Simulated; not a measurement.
# C₂H₅FNSi radical: one molecule under many settings, part 2 of 2

Gaussian basis; the settings change from run to run.

**7. B97M-V/def2-TZVPD**

Input file in.yaml:

```yaml
crystal:
  periodic: [false, false, false]
  atoms:
    - {symbol: C, position_ang: [-0.738328, 1.181180, -0.941933]}
    - {symbol: C, position_ang: [-0.674199, -0.150418, -0.916980]}
    - {symbol: Si, position_ang: [0.665958, -1.076581, -0.046202]}
    - {symbol: N, position_ang: [1.160306, -0.187034, 1.316747]}
    - {symbol: F, position_ang: [0.086702, -2.544310, 0.286282]}
    - {symbol: H, position_ang: [-1.512538, 1.711641, -1.489140]}
    - {symbol: H, position_ang: [-0.013912, 1.795413, -0.414643]}
    - {symbol: H, position_ang: [-1.408316, -0.721518, -1.482216]}
    - {symbol: H, position_ang: [2.016613, -0.382512, 1.806147]}
    - {symbol: H, position_ang: [0.500911, 0.322940, 1.884938]}
basis:
  gaussian: {orbitals: def2-TZVPD}
magnetization: {spin_polarized: true, initial_magnetization: 1}
hamiltonian: {xc: {name: B97M-V}}
output: {forces: true}
```

On the command line:

```
dft run in.yaml --threads 4 --pin off --events-out ev --progress --plain --max-ram 10444MiB
```

What it wrote (excerpt; [...] marks lines left out):

```text
Functional definition: B97M-V
  name "B97M-V"
  cite "Mardirossian & Head-Gordon, J. Chem. Phys. 142, 074111 (2015) doi:10.1063/1.4907719"
  cite "Becke, J. Chem. Phys. 107, 8554 (1997) doi:10.1063/1.475007"
  cite "Vydrov & Van Voorhis, J. Chem. Phys. 133, 244103 (2010) doi:10.1063/1.3521275"
  # Of w^i u^j: cxij and so on, Table III.
[...]
  gx(w, u) = cx00 + cx01*u + cx02*u^2 + (cx10 + cx11*u)*w
  gss(w, u) = css00 + css02*u^2 + css10*w + (css32*w^3 + css42*w^4)*u^2
  gos(w, u) = cos00 + cos01*u + cos03*u^3 + cos10*w + cos32*w^3*u^2
[...]
      + integral(e_c_pw_mod_opposite_spin*gos(b97_w_opposite, b97_u_opposite)) + vv10(b, c)
1254 factors; their error is unknown
[...]
mean field -14240.48077017 eV, -523.3280157591 hartree, gradient 5.1e-5 eV, S^2 0.753704; 0 other end points of the search recorded, 0 dependent functions left out
[...]
Atom 0 at    -0.738328     1.181180    -0.941933 Å, force    -0.026394     0.149747    -0.036986 eV/Å
Atom 1 at    -0.674199    -0.150418    -0.916980 Å, force     0.020065    -0.148351     0.046321 eV/Å
Atom 2 at     0.665958    -1.076581    -0.046202 Å, force    -0.184538    -0.061162     0.020988 eV/Å
Atom 3 at     1.160306    -0.187034     1.316747 Å, force     0.039650    -0.052886    -0.006255 eV/Å
Atom 4 at     0.086702    -2.544310     0.286282 Å, force     0.085945     0.161705    -0.040171 eV/Å
Atom 5 at    -1.512538     1.711641    -1.489140 Å, force     0.134712    -0.058239     0.106967 eV/Å
Atom 6 at    -0.013912     1.795413    -0.414643 Å, force    -0.125554    -0.087970    -0.097476 eV/Å
Atom 7 at    -1.408316    -0.721518    -1.482216 Å, force     0.115738     0.083781     0.064533 eV/Å
Atom 8 at     2.016613    -0.382512     1.806147 Å, force    -0.176082     0.056473    -0.030209 eV/Å
Atom 9 at     0.500911     0.322940     1.884938 Å, force     0.116458    -0.043097    -0.027712 eV/Å
Dipole moment:     0.017748     0.397239     0.152071 e Å
```

Run time: 14 s. Hardware: 4 threads of Arm Neoverse V2, shared host; peak memory 0.55 GiB.

Largest force 0.196 eV/Å, dipole 2.04 D, ⟨S²⟩ 0.754.

**8. wB97X/6-31++G****

Changes to in.yaml since step 7:

```diff
@@ -14,5 +14,5 @@
 basis:
-  gaussian: {orbitals: def2-TZVPD}
+  gaussian: {orbitals: "6-31++G**"}
 magnetization: {spin_polarized: true, initial_magnetization: 1}
-hamiltonian: {xc: {name: B97M-V}}
+hamiltonian: {xc: {name: wB97X}}
 output: {forces: true}
```

The command is unchanged.

What it wrote (excerpt; [...] marks lines left out):

```text
Functional definition: wB97X
  name "wB97X"
  cite "Chai & Head-Gordon, J. Chem. Phys. 128, 084106 (2008) doi:10.1063/1.2834918"
  cite "Becke, J. Chem. Phys. 107, 8554 (1997) doi:10.1063/1.475007"
[...]
  # The coefficients of nought are those of the uniform gas.
[...]
      + exact_x_lr(omega)
[...]
      + integral(e_c_pw_opposite_spin*poly(b97_u_opposite, 1, cos1, cos2, cos3, cos4))
1140 factors; integrals over basis functions are off by at most 1.3e-3 eV
322 factors; integrals over basis functions are off by at most 1.1e-5 eV
[...]
mean field -14238.81506759 eV, -523.2668023184 hartree, gradient 2.3e-5 eV, S^2 0.754529; 0 other end points of the search recorded, 0 dependent functions left out
[...]
reference -14238.81500702 eV, -523.2668000924 hartree; 24, 23 occupied and 105, 106 virtual orbitals, 1140 factors
Total energy: -14238.81500702 eV, -523.2668000924 hartree
Atom 0 at    -0.738328     1.181180    -0.941933 Å, force    -0.024500     0.250573    -0.010503 eV/Å
Atom 1 at    -0.674199    -0.150418    -0.916980 Å, force    -0.108961    -0.200538    -0.062179 eV/Å
Atom 2 at     0.665958    -1.076581    -0.046202 Å, force     0.448698     0.516876    -0.509942 eV/Å
Atom 3 at     1.160306    -0.187034     1.316747 Å, force     0.050855     0.153609     0.247326 eV/Å
Atom 4 at     0.086702    -2.544310     0.286282 Å, force    -0.360937    -0.867756     0.217460 eV/Å
Atom 5 at    -1.512538     1.711641    -1.489140 Å, force    -0.064329     0.033791    -0.035961 eV/Å
Atom 6 at    -0.013912     1.795413    -0.414643 Å, force     0.071404     0.065476     0.045120 eV/Å
Atom 7 at    -1.408316    -0.721518    -1.482216 Å, force    -0.062775    -0.030368    -0.041406 eV/Å
Atom 8 at     2.016613    -0.382512     1.806147 Å, force     0.118927    -0.012123     0.071171 eV/Å
Atom 9 at     0.500911     0.322940     1.884938 Å, force    -0.068381     0.090461     0.078912 eV/Å
Dipole moment:     0.017881     0.440483     0.156670 e Å
```

Run time: 7 s. Hardware: 4 threads of Arm Neoverse V2, shared host; peak memory 0.53 GiB.

Largest force 0.965 eV/Å, dipole 2.25 D, ⟨S²⟩ 0.755.

**9. B3LYP5/STO-3G**

Options: density fitting with cc-pVTZ-jkfit, the search for lower states set to light.

Changes to in.yaml since step 8:

```diff
@@ -14,5 +14,5 @@
 basis:
-  gaussian: {orbitals: "6-31++G**"}
+  gaussian: {orbitals: STO-3G, fitting: {mean_field: cc-pVTZ-jkfit}}
 magnetization: {spin_polarized: true, initial_magnetization: 1}
-hamiltonian: {xc: {name: wB97X}}
-output: {forces: true}
+hamiltonian: {xc: {name: B3LYP5}}
+scf: {lower_state_search: light}
```

Launched as before.

What it wrote (excerpt; [...] marks lines left out):

```text
Functional definition: B3LYP5
  name "B3LYP5"
  cite "Stephens, Devlin, Chabalowski & Frisch, J. Phys. Chem. 98, 11623 (1994) doi:10.1021/j100096a001"
  cite "Becke, Phys. Rev. A 38, 3098 (1988) doi:10.1103/PhysRevA.38.3098"
  cite "Lee, Yang & Parr, Phys. Rev. B 37, 785 (1988) doi:10.1103/PhysRevB.37.785"
  cite "Vosko, Wilk & Nusair, Can. J. Phys. 58, 1200 (1980) doi:10.1139/p80-159"
[...]
587 factors; integrals over basis functions are off by at most 8.4e-4 eV
[...]
mean field -14056.91212364 eV, -516.5819924266 hartree, gradient 2.1e-5 eV, S^2 0.754926; 0 other end points of the search recorded, 0 dependent functions left out
reference -14056.91231204 eV, -516.5819993499 hartree; 24, 23 occupied and 10, 11 virtual orbitals, 587 factors
Total energy: -14056.91231204 eV, -516.5819993499 hartree
```

Run time: 0.55 s. Hardware: 4 threads of Arm Neoverse V2, shared host.

⟨S²⟩ 0.755.

**10. HF/aug-pcseg-2**

Options: charge +1, multiplicity 1, density fitting with def2-universal-jkfit, a grid of angular degree 11.

Changes to in.yaml since step 9:

```diff
@@ -14,5 +14,5 @@
 basis:
-  gaussian: {orbitals: STO-3G, fitting: {mean_field: cc-pVTZ-jkfit}}
-magnetization: {spin_polarized: true, initial_magnetization: 1}
-hamiltonian: {xc: {name: B3LYP5}}
-scf: {lower_state_search: light}
+  gaussian: {orbitals: aug-pcseg-2, fitting: {mean_field: def2-universal-jkfit}, final_grid: {core_spheres: 5, valence_spheres: 4, degree: 11}}
+total_charge: 1
+hamiltonian: {xc: {name: HF}}
+output: {forces: true}
```

Launched as before.

What it wrote (excerpt; [...] marks lines left out):

```text
Functional definition: HF
  name "HF"
  cite "Fock, Z. Phys. 61, 126 (1930) doi:10.1007/BF01340294"
  parent pbe
[...]
522 factors; integrals over basis functions are off by at most 9.9e-1 eV
[...]
mean field -14186.08930094 eV, -521.3291661328 hartree, gradient 1.1e-5 eV, S^2 0.000000; 0 other end points of the search recorded, 0 dependent functions left out
[...]
reference -14186.08930094 eV, -521.3291661328 hartree; 23, 23 occupied and 326, 326 virtual orbitals, 522 factors
Total energy: -14186.08930094 eV, -521.3291661328 hartree
Atom 0 at    -0.738328     1.181180    -0.941933 Å, force     0.642369     0.397264     0.183442 eV/Å
Atom 1 at    -0.674199    -0.150418    -0.916980 Å, force     0.495067    -0.794251    -1.515102 eV/Å
Atom 2 at     0.665958    -1.076581    -0.046202 Å, force    -5.088616     0.215411     4.100027 eV/Å
Atom 3 at     1.160306    -0.187034     1.316747 Å, force     1.543255    -1.541530    -1.172395 eV/Å
Atom 4 at     0.086702    -2.544310     0.286282 Å, force     2.356722     2.148593    -1.318239 eV/Å
Atom 5 at    -1.512538     1.711641    -1.489140 Å, force     0.062785    -0.332699     0.523042 eV/Å
Atom 6 at    -0.013912     1.795413    -0.414643 Å, force    -0.221215    -0.173030    -0.429312 eV/Å
Atom 7 at    -1.408316    -0.721518    -1.482216 Å, force     0.481046     0.081487     0.244745 eV/Å
Atom 8 at     2.016613    -0.382512     1.806147 Å, force    -0.438840     0.190903    -0.008137 eV/Å
Atom 9 at     0.500911     0.322940     1.884938 Å, force     0.167427    -0.192148    -0.608071 eV/Å
Dipole moment:     0.466855     0.497790    -0.165249 e Å
```

It took 1.6 s on 4 threads of Arm Neoverse V2, shared host; peak memory 0.59 GiB.

Largest force 6.538 eV/Å.

**11. The runs in one table**

```
                level  charge  multiplicity  geometry  functions  energy (eV)    time
     RPA/x2c-TZVPPall       1             1   relaxed        236   -14234.774     9 s
rPW86-PBE/aug-pcseg-2       0             2   relaxed        349   -14264.575    13 s
   SPW92/x2c-TZVPPall       0             2    scaled        236   -14182.259   8.5 s
   revPBE0/def2-TZVPD       0             2   relaxed        239   -14239.215     7 s
     r2SCANh/def2-SVP       0             2    shaken         99   -14224.418   2.5 s
    B97M-V/def2-TZVPD       0             2   relaxed        239   -14240.481    14 s
      wB97X/6-31++G**       0             2   relaxed        129   -14238.815     7 s
        B3LYP5/STO-3G       0             2   relaxed         34   -14056.912  0.55 s
       HF/aug-pcseg-2       1             1   relaxed        349   -14186.089   1.6 s
```

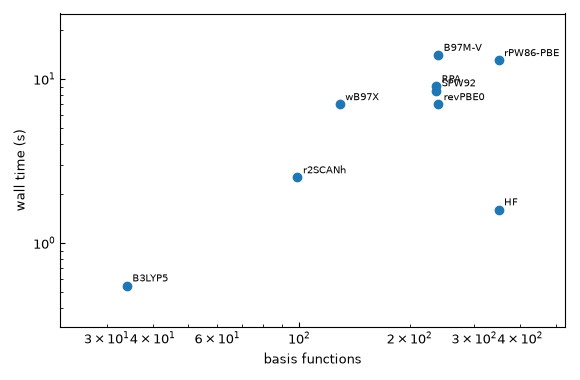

Wall time against the number of basis functions (shared host).

**12. Summary of results**

This closing draws on all 2 parts.

| quantity | value |
| --- | --- |
| runs | 9 |
| quickest | B3LYP5/STO-3G, 0.55 s |
| slowest | B97M-V/def2-TZVPD, 14 s |
| spread of total energies, same state and geometry | 207.7 eV |
| dipole, same state and geometry | 2.04 to 2.25 D |

B97M-V/def2-TZVPD took 25 times as long as B3LYP5/STO-3G. The jobs differ in tasks and options as well as level. The totals spread over 208 eV; they can't be compared across methods or bases. At the PBE0-D4/def2-TZVP geometry and in the same state, the sound runs without point charges leave forces up to 0.96 eV/Å (wB97X/6-31++G**), against 2.0 eV/Å where the atoms were moved. At that geometry and state the dipole changes by 10 % between the lowest and highest value.
